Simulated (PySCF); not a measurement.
**methyl propanoate (C₄H₈O₂): electronic excitations at several levels of theory**

How much do the electronic excitations of methyl propanoate (C₄H₈O₂) (`CCC(=O)OC`) depend on the level of theory, and what does each level cost?

Programs: PySCF 2.14.0, with density-fitted response routines of our own. Each step states its level of theory. These are calculated values for one molecule in the gas phase, unless marked as measured. Atoms count from 0, in the outputs and in this text.

**Measured values to compare with.**

From Muller, Mokrushina, Arlt, J. Chem. Eng. Data 57 (2012) 1231, supporting information: dipole moment (phase not stated) 1.7 D.

The results are compared with them further down.

## (1) The starting structure

14 atoms, charge 0, multiplicity 1; geometry from: MMFF94s.

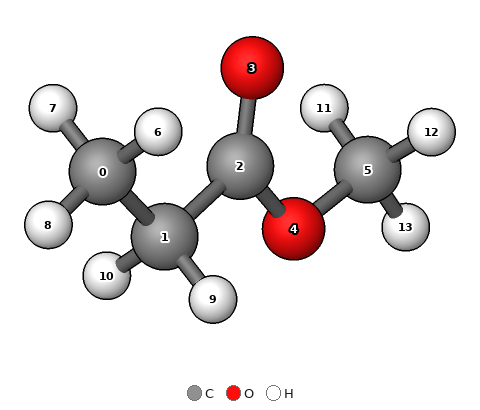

As it starts; carbon grey, oxygen red, hydrogen white, atoms numbered; sticks join atoms by distance.

## (2) Optimising the geometry at PBE0-D3(BJ)/def2-SVP

What the job is given:

```
{"job": {"xc": "PBE0", "basis": "def2-SVP", "d3": "d3bj", "grid": 1, "kind": "geom"}, "charge": 0, "multiplicity": 1}
C      2.255476     0.167668     0.332295
C      1.016831     0.402940    -0.514217
C     -0.234412    -0.111533     0.156377
O     -0.282651    -0.657361     1.249246
O     -1.309200     0.127315    -0.648579
C     -2.551224    -0.322727    -0.105945
H      2.172217     0.673306     1.300088
H      2.403467    -0.900239     0.524383
H      3.144603     0.550063    -0.178343
H      0.898077     1.476863    -0.692526
H      1.131308    -0.110133    -1.474873
H     -2.534138    -1.406898     0.043181
H     -2.769645     0.195454     0.833066
H     -3.340707    -0.084718    -0.824155
```

Standard output:

```text
step   0  E = -307.13212111  max force = 0.035012
step   1  E = -307.13451295  max force = 0.006655
step   2  E = -307.13486545  max force = 0.003980
step   3  E = -307.13484760  max force = 0.003740
step   4  E = -307.13495538  max force = 0.000632
step   5  E = -307.13496714  max force = 0.000479
step   6  E = -307.13498088  max force = 0.000768
step   7  E = -307.13500638  max force = 0.001060
step   8  E = -307.13501063  max force = 0.000645
step   9  E = -307.13501185  max force = 0.000191
optimisation converged
```

It took 52 s on 1 thread, shared host.

Along the way:

| step | energy from step 0 (eV) | largest force component (eV/Å) |
| --- | --- | --- |
| 0 | 0.0000 | 1.8004 |
| 1 | -0.0651 | 0.3422 |
| 2 | -0.0747 | 0.2047 |
| 3 | -0.0742 | 0.1923 |
| 4 | -0.0771 | 0.0325 |
| 5 | -0.0774 | 0.0246 |
| 6 | -0.0778 | 0.0395 |
| 7 | -0.0785 | 0.0545 |
| 8 | -0.0786 | 0.0332 |
| 9 | -0.0787 | 0.0098 |

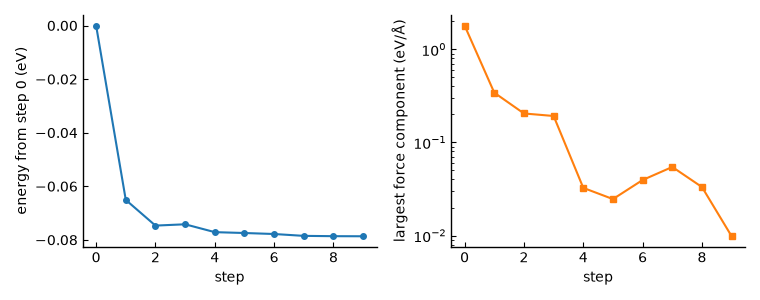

Energy and force, step by step.

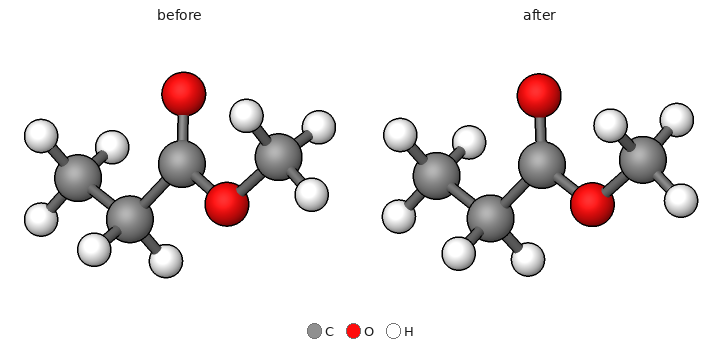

The geometry before (left) and after (right).

Close pairs (by a distance rule), those that changed most:

| bond | before (Å) | after (Å) | change (Å) |
| --- | --- | --- | --- |
| C2–O4 | 1.364 | 1.340 | -0.024 |
| C2–O3 | 1.223 | 1.203 | -0.019 |
| O4–C5 | 1.428 | 1.416 | -0.012 |
| C1–H9 | 1.095 | 1.103 | +0.008 |
| C1–H10 | 1.095 | 1.102 | +0.007 |
| C5–H12 | 1.095 | 1.101 | +0.006 |
| C5–H11 | 1.095 | 1.100 | +0.006 |
| C0–H8 | 1.094 | 1.099 | +0.005 |

The next job starts from the end point, and lists it.

| at the end point | value |
| --- | --- |
| point group (found at 0.08 Å tolerance) | C1 |
| rotational constants (GHz, main isotopes) | 9.614, 2.162, 1.826 |
| dipole moment (D) | 1.67 |

## (3) Ultraviolet spectrum: CAM-B3LYP/def2-SVPD

What the job is given:

```
{"job": {"kind": "uv", "xc": "CAM-B3LYP", "basis": "def2-SVPD", "ip": true}, "charge": 0, "multiplicity": 1}
C      2.249266     0.207410     0.393095
C      1.034828     0.388736    -0.494237
C     -0.241477    -0.077546     0.155225
O     -0.346498    -0.476695     1.285275
O     -1.277740     0.013472    -0.689081
C     -2.534358    -0.382541    -0.170884
H      2.123326     0.743212     1.344667
H      2.405197    -0.853148     0.638178
H      3.155869     0.584412    -0.101407
H      0.886569     1.446110    -0.772761
H      1.134897    -0.146669    -1.452644
H     -2.504450    -1.423528     0.183527
H     -2.831563     0.258348     0.672989
H     -3.253867    -0.281574    -0.991941
```

Level: TDDFT CAM-B3LYP/def2-SVPD, vertical, gas phase, core orbitals frozen in the response.

Standard output:

```text
coarse grid: 11480 points
cycle   1  E = -307.1317288432  dE =  8.548e-01  |g| = 8.877e-01  |ddm| = 5.099e+00
cycle   2  E = -306.9611896436  dE =  1.705e-01  |g| = 1.348e+00  |ddm| = 2.294e+00
cycle   3  E = -307.2833698467  dE = -3.222e-01  |g| = 1.568e-01  |ddm| = 1.581e+00
cycle   4  E = -307.2872055310  dE = -3.836e-03  |g| = 6.862e-02  |ddm| = 1.851e-01
cycle   5  E = -307.2880219306  dE = -8.164e-04  |g| = 1.227e-02  |ddm| = 7.176e-02
cycle   6  E = -307.2880547086  dE = -3.278e-05  |g| = 3.840e-03  |ddm| = 2.323e-02
cycle   7  E = -307.2880586291  dE = -3.921e-06  |g| = 7.467e-04  |ddm| = 6.858e-03
final grid: 110224 points
cycle   8  E = -307.3564982207  dE = -3.000e-05  |g| = 3.644e-03  |ddm| = 6.059e-02
cycle   9  E = -307.3564977964  dE =  4.243e-07  |g| = 4.139e-03  |ddm| = 1.095e-02
cycle  10  E = -307.3565011839  dE = -3.388e-06  |g| = 6.235e-04  |ddm| = 4.753e-03
cycle  11  E = -307.3565012491  dE = -6.514e-08  |g| = 2.191e-04  |ddm| = 8.430e-04
cycle  12  E = -307.3565012567  dE = -7.645e-09  |g| = 9.633e-05  |ddm| = 3.160e-04
cycle  13  E = -307.3565012585  dE = -1.775e-09  |g| = 1.092e-05  |ddm| = 9.174e-05
cycle  14  E = -307.3565012585  dE = -2.990e-11  |g| = 3.415e-06  |ddm| = 2.605e-05
converged SCF energy = -307.3565012585

Static polarisability (au): isotropic 56.938, principal 46.423 55.942 68.449

Singlet excitations
state   eV       nm        f      main configurations
  1   6.0066    206.4   0.00072   H->L+1 0.93
  2   7.7559    159.9   0.01651   H->L 0.87
  3   8.2347    150.6   0.12063   H-1->L+1 0.84
  4   8.3800    148.0   0.01652   H-1->L 0.82
  5   8.8179    140.6   0.00006   H-3->L+1 0.85
  6   8.8717    139.8   0.00329   H->L+2 0.80
  7   9.0586    136.9   0.01361   H->L+3 0.74, H-2->L+1 0.10
  8   9.1904    134.9   0.00060   H->L+5 0.90
  9   9.2839    133.5   0.03414   H-2->L 0.27, H-1->L+2 0.26, H-2->L+1 0.18
 10   9.3188    133.0   0.05796   H-2->L+1 0.35, H-1->L+2 0.26, H-1->L+3 0.11

Triplet excitations (Tamm-Dancoff, eV): 5.4810 6.2768 7.6333 8.1620
Vertical ionisation energy (delta-SCF) = 10.4927 eV
```

It took 1.7 min on 1 thread, shared host.

Frontier orbitals and where they lie:

| orbital | eV | atoms |
| --- | --- | --- |
| HOMO−3 | -11.57 | O4 33 %, C5 13 %, O3 10 % |
| HOMO−2 | -11.27 | C1 23 %, C0 22 %, O3 11 % |
| HOMO−1 | -10.28 | O4 46 %, O3 23 %, C5 11 % |
| HOMO | -9.57 | O3 66 %, O4 10 %, C1 10 % |
| LUMO | 1.19 | C2 17 %, C5 17 %, C1 11 % |
| LUMO+1 | 1.46 | C2 34 %, O3 28 %, O4 12 % |
| LUMO+2 | 1.77 | C5 17 %, C0 16 %, H13 10 % |

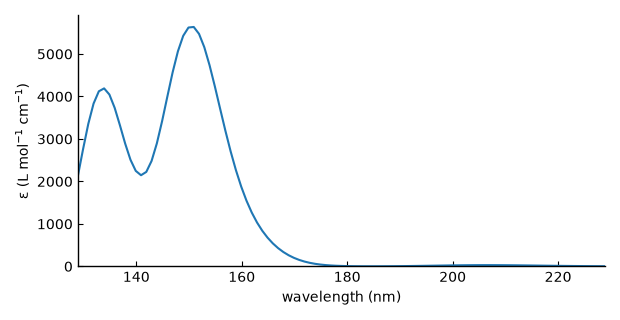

Absorption spectrum: each of the 10 states is a Gaussian band of 0.4 eV half-width at 1/e. Beyond the last state computed it falls off for lack of states.

Further results of this job:

| property | computed | measured |
| --- | --- | --- |
| dipole moment (D) | 1.82 | 1.70 |
| polarisability (Å³) | 8.44 | – |
| HOMO–LUMO gap (eV) | 10.76 | – |
| −ε(HOMO) (eV) | 9.57 | – |

Measured: unstated (gas or solution; conformer average); Muller, Mokrushina, Arlt, J. Chem. Eng. Data 57 (2012) 1231, supporting information.

## (4) Excited states and response: wB97X-D/def2-SVPD

The job, as its differences from that of step 3:

```diff
@@ -1,2 +1,2 @@
-{"job": {"kind": "uv", "xc": "CAM-B3LYP", "basis": "def2-SVPD", "ip": true}, "charge": 0, "multiplicity": 1}
+{"job": {"kind": "uv", "xc": "wB97X-D", "basis": "def2-SVPD", "ip": true}, "charge": 0, "multiplicity": 1}
 C      2.249266     0.207410     0.393095
```

Level: TDDFT wB97X-D/def2-SVPD, vertical, gas phase, core orbitals frozen in the response.

Standard output:

```text
coarse grid: 11480 points
cycle   1  E = -307.1818323058  dE =  8.816e-01  |g| = 8.897e-01  |ddm| = 4.803e+00
cycle   2  E = -307.0702077320  dE =  1.116e-01  |g| = 1.233e+00  |ddm| = 2.216e+00
cycle   3  E = -307.3371032683  dE = -2.669e-01  |g| = 1.318e-01  |ddm| = 1.459e+00
cycle   4  E = -307.3397497239  dE = -2.646e-03  |g| = 6.137e-02  |ddm| = 1.667e-01
cycle   5  E = -307.3404239144  dE = -6.742e-04  |g| = 1.051e-02  |ddm| = 7.395e-02
cycle   6  E = -307.3404496684  dE = -2.575e-05  |g| = 3.429e-03  |ddm| = 2.546e-02
cycle   7  E = -307.3404531764  dE = -3.508e-06  |g| = 7.754e-04  |ddm| = 8.084e-03
final grid: 110224 points
cycle   8  E = -307.3965970089  dE = -8.575e-05  |g| = 3.464e-03  |ddm| = 1.206e-01
cycle   9  E = -307.3965993126  dE = -2.304e-06  |g| = 2.313e-03  |ddm| = 1.607e-02
cycle  10  E = -307.3966004448  dE = -1.132e-06  |g| = 6.319e-04  |ddm| = 4.092e-03
cycle  11  E = -307.3966005093  dE = -6.446e-08  |g| = 3.783e-04  |ddm| = 1.756e-03
cycle  12  E = -307.3966005382  dE = -2.890e-08  |g| = 6.453e-05  |ddm| = 4.451e-04
cycle  13  E = -307.3966005391  dE = -9.309e-10  |g| = 3.383e-05  |ddm| = 1.500e-04
cycle  14  E = -307.3966005394  dE = -2.897e-10  |g| = 6.115e-06  |ddm| = 5.851e-05
converged SCF energy = -307.3966005394

Static polarisability (au): isotropic 56.836, principal 46.330 55.819 68.360

Singlet excitations
state   eV       nm        f      main configurations
  1   6.0301    205.6   0.00072   H->L 0.83, H->L+1 0.13
  2   8.0156    154.7   0.01169   H->L+1 0.71, H->L 0.12, H->L+4 0.09
  3   8.2734    149.9   0.13696   H-1->L 0.77, H-1->L+1 0.10
  4   8.6645    143.1   0.01770   H-1->L+1 0.76, H-1->L 0.10
  5   8.8176    140.6   0.00004   H-3->L 0.77, H-3->L+1 0.12
  6   9.1767    135.1   0.04343   H->L+2 0.57, H-2->L 0.32
  7   9.2554    134.0   0.04053   H->L+3 0.45, H-2->L 0.30, H->L+2 0.12
  8   9.4483    131.2   0.02331   H->L+3 0.34, H-2->L 0.21, H->L+2 0.17
  9   9.4848    130.7   0.00320   H->L+5 0.74
 10   9.6102    129.0   0.02104   H-1->L+2 0.33, H-2->L+1 0.23, H-1->L+3 0.17

Triplet excitations (Tamm-Dancoff, eV): 5.5351 6.3661 7.9331 8.1871
Vertical ionisation energy (delta-SCF) = 10.4189 eV
```

Wall time 99 s (1 thread, shared host).

Key values: HOMO -10.01 eV, LUMO 2.15 eV; lowest singlet 6.03 eV.

## (5) Ultraviolet spectrum: LC-wPBE/def2-SVPD

The job, as its differences from that of step 4:

```diff
@@ -1,2 +1,2 @@
-{"job": {"kind": "uv", "xc": "wB97X-D", "basis": "def2-SVPD", "ip": true}, "charge": 0, "multiplicity": 1}
+{"job": {"kind": "uv", "xc": "LC-wPBE", "basis": "def2-SVPD", "ip": true}, "charge": 0, "multiplicity": 1}
 C      2.249266     0.207410     0.393095
```

Method: TDDFT LC-wPBE/def2-SVPD, vertical, gas phase, core orbitals frozen in the response.

Standard output:

```text
coarse grid: 11480 points
cycle   1  E = -307.0811571325  dE =  9.825e-01  |g| = 9.113e-01  |ddm| = 4.759e+00
cycle   2  E = -307.0194483719  dE =  6.171e-02  |g| = 1.154e+00  |ddm| = 2.094e+00
cycle   3  E = -307.2478534585  dE = -2.284e-01  |g| = 1.118e-01  |ddm| = 1.364e+00
cycle   4  E = -307.2496603458  dE = -1.807e-03  |g| = 6.172e-02  |ddm| = 1.622e-01
cycle   5  E = -307.2503688412  dE = -7.085e-04  |g| = 9.761e-03  |ddm| = 7.950e-02
cycle   6  E = -307.2503970054  dE = -2.816e-05  |g| = 3.193e-03  |ddm| = 2.731e-02
cycle   7  E = -307.2504004402  dE = -3.435e-06  |g| = 9.304e-04  |ddm| = 8.060e-03
final grid: 110224 points
cycle   8  E = -307.3163913078  dE = -2.674e-05  |g| = 4.692e-03  |ddm| = 6.672e-02
cycle   9  E = -307.3163920369  dE = -7.291e-07  |g| = 4.467e-03  |ddm| = 1.299e-02
cycle  10  E = -307.3163962000  dE = -4.163e-06  |g| = 4.740e-04  |ddm| = 4.887e-03
cycle  11  E = -307.3163960312  dE =  1.688e-07  |g| = 1.817e-04  |ddm| = 8.660e-04
cycle  12  E = -307.3163960121  dE =  1.914e-08  |g| = 6.431e-05  |ddm| = 4.647e-04
cycle  13  E = -307.3163960130  dE = -9.296e-10  |g| = 2.523e-05  |ddm| = 8.120e-05
converged SCF energy = -307.3163960130

Static polarisability (au): isotropic 55.648, principal 45.458 54.862 66.622

Singlet excitations
state   eV       nm        f      main configurations
  1   6.0245    205.8   0.00063   H->L+1 0.83, H->L+2 0.09
  2   8.3562    148.4   0.02062   H->L 0.49, H-1->L+1 0.29, H->L+4 0.11
  3   8.5049    145.8   0.14105   H-1->L+1 0.52, H->L 0.30
  4   8.9937    137.9   0.01755   H-1->L 0.78
  5   9.0654    136.8   0.00003   H-3->L+1 0.74, H-7->L+1 0.09
  6   9.7022    127.8   0.11401   H-2->L+1 0.63, H->L+3 0.13
  7   9.7570    127.1   0.01031   H->L+3 0.39, H->L+2 0.34, H->L+7 0.09
  8   9.8439    126.0   0.00061   H->L+5 0.80, H->L+8 0.08
  9   9.9532    124.6   0.01652   H-2->L 0.23, H->L+2 0.16, H->L+3 0.12
 10   9.9937    124.1   0.03454   H-1->L+3 0.16, H-1->L+2 0.15, H->L+2 0.09

Triplet excitations (Tamm-Dancoff, eV): 5.4654 6.3152 8.2367 8.4247
Vertical ionisation energy (delta-SCF) = 10.5623 eV
```

Wall time 1.8 min (1 thread, shared host).

In short: HOMO -10.87 eV, LUMO 2.26 eV; lowest singlet 6.02 eV.

(Continued in part 2 of 2.)
